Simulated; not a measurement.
## Run report: SnSe2, single-point calculation

The run: single-point calculation of SnSe2 (P-3m1, 3 atoms in the cell). Method and program: DFT r2SCAN, scalar-relativistic, plane waves, PAW, no spin polarisation.

The structure derives from a Materials Project entry. It belongs to a series of runs on one base structure; here: band edges sought over the zone. Figures and captions count atoms from 1; the log counts them from 0 in places.

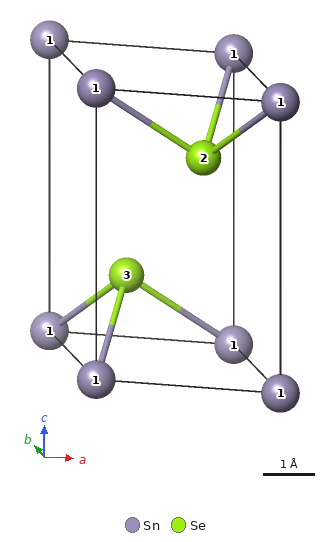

Figure 1. The structure (ball-and-stick view of the cell of the calculation, seen slightly off an axis; atoms are numbered from 1 in the order of the input).

The input
```yaml
crystal:
  lattice:
    - [3.7961743045, 0.0, 0.0]
    - [-1.8980871523, 3.2875833849, 0.0]
    - [0.0, 0.0, 5.9784075943]
  atoms:
    - { symbol: Sn, position: [0.0, 0.0, 0.0] }
    - { symbol: Se, position: [0.6666666667, 0.3333333333, 0.7369664484] }
    - { symbol: Se, position: [0.3333333333, 0.6666666667, 0.2630335516] }
basis:
  ecutwfc: 500
kpoints:
  mp_grid: { grid: [12, 12, 4] }
  band_path: { path: [VBM, CBM], npoints: 2 }
hamiltonian:
  xc: r2scan
scf:
  occupations: { method: gaussian, width: 0.02 }
output:
  forces: true
  stress: true
  eigenvalues: true
checkpoint:
  read: start.run
  write: ck
  compress: false
  write_wavefunctions: false
  write_every: 100000
```

Run on 1 thread of Arm Neoverse V2, 24 GiB of memory available, shared host.

Run as:
```bash
dft run input.yaml --threads 1 --pin off --max-ram 2560MiB --backend cpu --events-out ev --progress --plain --runs-dir out
```

Log
```
Engine: dft, aarch64-unknown-linux-gnu
Pseudopotentials: kind: paw
Pseudopotential: Sn, paw, valence charge 14, recommended cutoff 500 eV (meta_gga), Sn.paw
Pseudopotential: Se, paw, valence charge 16, recommended cutoff 500 eV (meta_gga), Se.paw
Functional definition: r2SCAN
  parameter k0 = 0.174
  parameter k1 = 0.065
  parameter a1 = 4.9479
  exchange = r2scan_x(k0 = k0, k1 = k1, a1 = a1)
  correlation = r2scan_c
Crystal: 3 atoms, lattice volume = 74.612 Å³
Basis set: ecut = 500 eV, 1893 PW (Γ), exchange–correlation on 120×120×180 points (64 copies of the dense FFT grid, shifted against one another)
Bands: 28, of which v1, the nominal top of the filled ones, is band 23 counted from 1 (22 counted from 0)
Symmetry: 12 space group operations
Space group: P-3m1 (ITA 164), of the structure as read, at distance tolerance 4.2e-5 Å
k-points: 69 of 576
Non-local potential: Sn, projectors of the file, l = 0: 2, l = 1: 2, l = 2: 2, l = 3: 2
Non-local potential: Se, projectors of the file, l = 0: 2, l = 1: 2, l = 2: 3, l = 3: 1
PAW form: soft (Blöchl's): semilocal exchange-correlation on the pseudo side does not see the compensation charge
PAW frozen core: Sn, regenerated for the run's functional (the file was generated under x = pbe(κ = 0.804, μ = 0.2195149727645171), c = pbe(β = 0.06672455060314922))
PAW frozen core: Se, regenerated for the run's functional (the file was generated under x = pbe(κ = 0.804, μ = 0.2195149727645171), c = pbe(β = 0.06672455060314922))
PAW one-centre angular grid: Sn, 590 points (default); XC on 249 of its mesh's 2787 points in the sphere
PAW one-centre angular grid: Se, 590 points (default); XC on 160 Gauss nodes
Initial density: read from a saved state, or passed on in memory by an earlier SCF of this step, an earlier step, the calling program or the single point that the run made first
Initial wavefunctions: pseudopotential atomic-orbital guess
Functional: x = r2scan, c = r2scan; τ floored in thin density (d = 2e-4 eV/Å³)
iter 1 solved again at ethr=1.36e-7 eV; its pass at ethr=3.10e-3 eV (dr2=6.27e-5 eV) is discarded
SCF iter   1: F=—  HF=-16996.108490 eV  |F-HF|=—  |Δ(HF+E_count)|=         —  Δρ=7.96e-7  dr2=4.10e-10  dr2_τ=6.36e-11  ethr=1.36e-7  ⟨swp⟩=3.0  Hψ=13664  notcnv=0
eigensolver tolerance schedule: the retry pair's looser diagonalisation over-reported the residual by 153120.35 of it (diagonalisation noise at an unbounded share of the residual, at the tolerance the schedule requests for it); recorded, not acted on — ethr = c·dr2/N_el stays at c = 1.0e-1
preconditioner: auto → Resta (q_TF=auto, 2.517 Å⁻¹)  ε∞=2.7  [insulator: Δε(μ)=0.841 eV  Ē_g=17.021 eV  σ=0.020 eV  W_gap=1.00  n_scr=22 (ndim 8)  ℏωp=21.9 eV  f_vac=0.047  D(μ)=0.00/eV (n_scr^D=0)  ε∞_Penn≈2.7]
SCF iter   2: F=-16996.108490 eV  HF=-16996.108490 eV  |F-HF|=4.37e-11  |Δ(HF+E_count)|=   9.91e-8  Δρ=3.36e-7  dr2=9.69e-11  dr2_τ=6.51e-11  ethr=1.00e-12  ⟨swp⟩=6.4  Hψ=8393  notcnv=0
SCF 1 converged in 2 iterations: F = -16996.108490 eV  dr2 = 9.69e-11
  greatest PAW one-centre occupation: 1.000 electrons in one spin orbital (limit 2), on the Se atom at site 2 (counted from 0), in its partial waves of l = 2
NSCF: frozen V_eff on 34 k-points
NSCF: frozen V_eff on 34 k-points
NSCF: frozen V_eff on 34 k-points
NSCF: frozen V_eff on 34 k-points
NSCF: frozen V_eff on 34 k-points
NSCF: frozen V_eff on 16 k-points
NSCF: frozen V_eff on 7 k-points
NSCF: frozen V_eff on 25 k-points
NSCF: frozen V_eff on 15 k-points
NSCF: frozen V_eff on 21 k-points
NSCF: frozen V_eff on 24 k-points
NSCF: frozen V_eff on 14 k-points
NSCF: frozen V_eff on 24 k-points
NSCF: frozen V_eff on 14 k-points
NSCF: frozen V_eff on 27 k-points
NSCF: frozen V_eff on 16 k-points
NSCF: frozen V_eff on 2 k-points
NSCF: frozen V_eff on 1 k-points
NSCF: frozen V_eff on 3 k-points
SCF converged after 2 iterations
Free energy (F): -16996.108490 eV
Harris-Foulkes:  -16996.108490 eV  (|F-HF|=4.37e-11)
Internal energy: -16996.108490 eV  (E = F + TS)
E sigma→0 (E₀):  -16996.108490 eV
Fermi energy:    8.943907 eV
--- Per-component energies (eV) ---
  E_band       = -872.228335
  E_kinetic    = 426.000675
  E_local      = -5817.647572  (includes V_loc(G=0)·N_el)
  E_nonlocal   = -1222.025917
  E_hartree    = 2999.013069
  E_xc         = -570.339788
  E_vxc        = -314.690723  (∫ρ·V_xc dr)
  E_paw        = -8014.814216  (= ΣΔE_a)
  E_vpaw       = 41.472275  (= ΣTr[D̂ρ^β])
  E_aug_tail   = -0.000421  (compensation charges beyond the density's cutoff)
  E_vtau       = 16.637260  (kinetic-family band-sum trace: ∫τ·v_τ [+ j·A + Jᵃ·Aᵃ] dr)
  E_ewald      = -4793.500100
  E_core_change = -2.794221  (= ΣΔE_core)
  E_smearing   = -0.000000  (= −TS)
  E_closure    = -0.000000  (closes the sum)
  Σ components = -16996.108490   (vs F -16996.108490, Δ=0.00e0)
--- Forces (eV/Å), atoms counted from 1 ---
  atom   1  Sn    -0.00000000    -0.00000000     0.00000000
  atom   2  Se    -0.00000000    -0.00000000     0.00005880
  atom   3  Se     0.00000000     0.00000000    -0.00005880
  max |Σ_I F_I| component: 4.63e-18 eV/Å
--- Stress (GPa, compression-positive) ---
        2.996135       0.000000       0.000000
        0.000000       2.996135       0.000000
        0.000000       0.000000       3.001892
  P = ⅓ Tr σ = 2.9981 GPa (29.981 kbar)
--- Band table (eV; the first three rows and the last of 69) ---
  k-point 0: bands = ["-39.2264", "-39.2264", "-39.2263", "-39.2263", "-39.2042", "-39.2042", "-39.2033", "-39.2033", "-39.1934", "-39.1932", "-13.6256", "-13.6256", "-13.5785", "-13.5670", "-13.5670", "-6.1546", "-4.2747", "1.9034", "7.7435", "7.7435", "7.9496", "7.9496", "8.4239", "9.8503", "11.9508", "13.4854", "13.4854", "17.2497"]
  k-point 1: bands = ["-39.2264", "-39.2264", "-39.2263", "-39.2263", "-39.2041", "-39.2041", "-39.2034", "-39.2034", "-39.1934", "-39.1932", "-13.6256", "-13.6256", "-13.5783", "-13.5671", "-13.5671", "-6.0307", "-4.5290", "2.4556", "7.0901", "7.6388", "7.6388", "8.0996", "8.0996", "10.8088", "11.9583", "13.2807", "13.2807", "17.0650"]
  k-point 2: bands = ["-39.2264", "-39.2264", "-39.2263", "-39.2263", "-39.2038", "-39.2038", "-39.2037", "-39.2037", "-39.1933", "-39.1932", "-13.6256", "-13.6256", "-13.5782", "-13.5671", "-13.5671", "-5.8604", "-4.8186", "3.2090", "5.9537", "7.5797", "7.5797", "8.2057", "8.2057", "11.4341", "11.8928", "13.0909", "13.0909", "16.6491"]
  k-point 68: bands = ["-39.2260", "-39.2259", "-39.2259", "-39.2259", "-39.2040", "-39.2039", "-39.2039", "-39.2037", "-39.1928", "-39.1928", "-13.6464", "-13.6464", "-13.5669", "-13.5669", "-13.5442", "-3.9153", "-3.9153", "0.9402", "3.9550", "3.9550", "4.4256", "8.0599", "8.0599", "11.1684", "13.3047", "13.3047", "14.8043", "17.2602"]
```

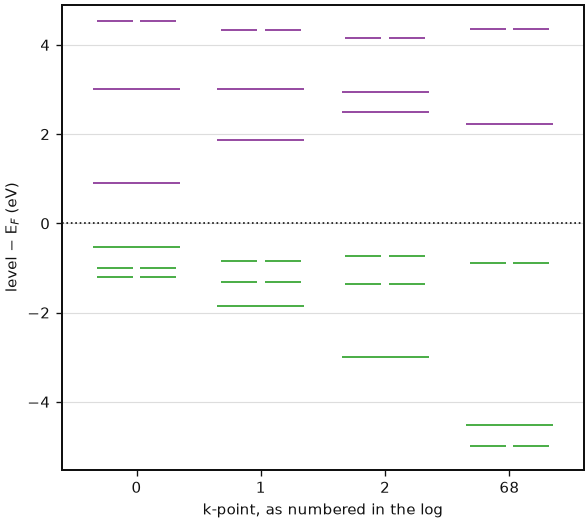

Figure 2. Kohn–Sham levels near the Fermi level (dotted) at the few k-points that the log prints; levels within 0.02 eV of each other stand side by side. Among these points the highest filled and lowest empty levels are 1.43 eV apart; the gap on the full mesh, 0.84 eV, has an edge at a point that isn't printed.

Key numbers

| quantity | value |
| --- | --- |
| outcome | converged |
| space group (tolerance 0.01 Å) | P-3m1 (164) |
| electrons treated | 46 |
| free energy | −16996.1085 eV |
| Fermi energy | 8.944 eV |
| gap on the k-point mesh | 0.84 eV |
| gap on the band path | 0.71 eV |
| pressure | 3.00 GPa |
| largest force (length of the vector) | under 0.001 eV/Å |
| wall time | 32 s |
| peak memory | 0.59 GiB |
